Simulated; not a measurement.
Given this structure:

```
CELL_PARAMETERS angstrom
3.81792 0.00000 0.00000
-1.90896 3.30642 0.00000
0.00000 0.00000 5.11373
ATOMIC_POSITIONS crystal
Pt 0.00000 0.00000 0.00000
Se 0.33333 0.66667 0.22581
Se 0.66667 0.33333 0.77419
```

Characterise the structure given above.

The stoichiometry is PtSe$_{2}$. It belongs to space group P-3m1 (No. 164) and has a primitive hexagonal lattice. Its structure type: cadmium iodide (CdI₂, 1T) type. It has 3 atoms to the cell (1 Pt, 2 Se). Each Pt is bonded to six Se in a distorted octahedral arrangement at 2.49 Å. The coordination shell of Se holds three Pt in a trigonal pyramidal arrangement at 2.49 Å. The bonds build PtSe2 layers parallel to (001).

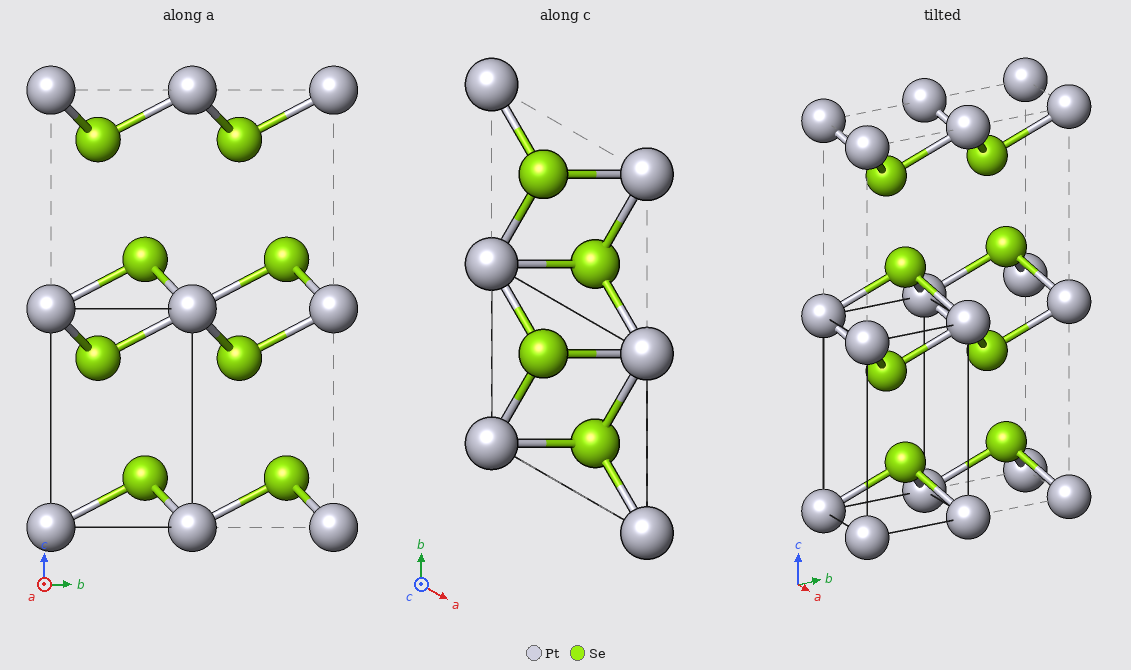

An orthographic ball-and-stick view of the structure, along the a axis, along the c axis and slightly off an axis. The conventional unit cell (solid box) is repeated to 1×2×2 cells. Colours: platinum light grey, selenium green.

It goes back to a structure as deposited in the Crystallography Open Database. The cell was then strained or its atoms displaced on purpose. It was run through an electronic-structure code as a DFT input.

At this level of theory the cell isn't at rest (forces up to 1.0 eV/Å), so its distances can differ from those at equilibrium, the more so the softer the solid.

The PBEsol single point behind this (3 atoms in its input) took 26 s of wall time on one thread (processor not recorded). The program was a development build.
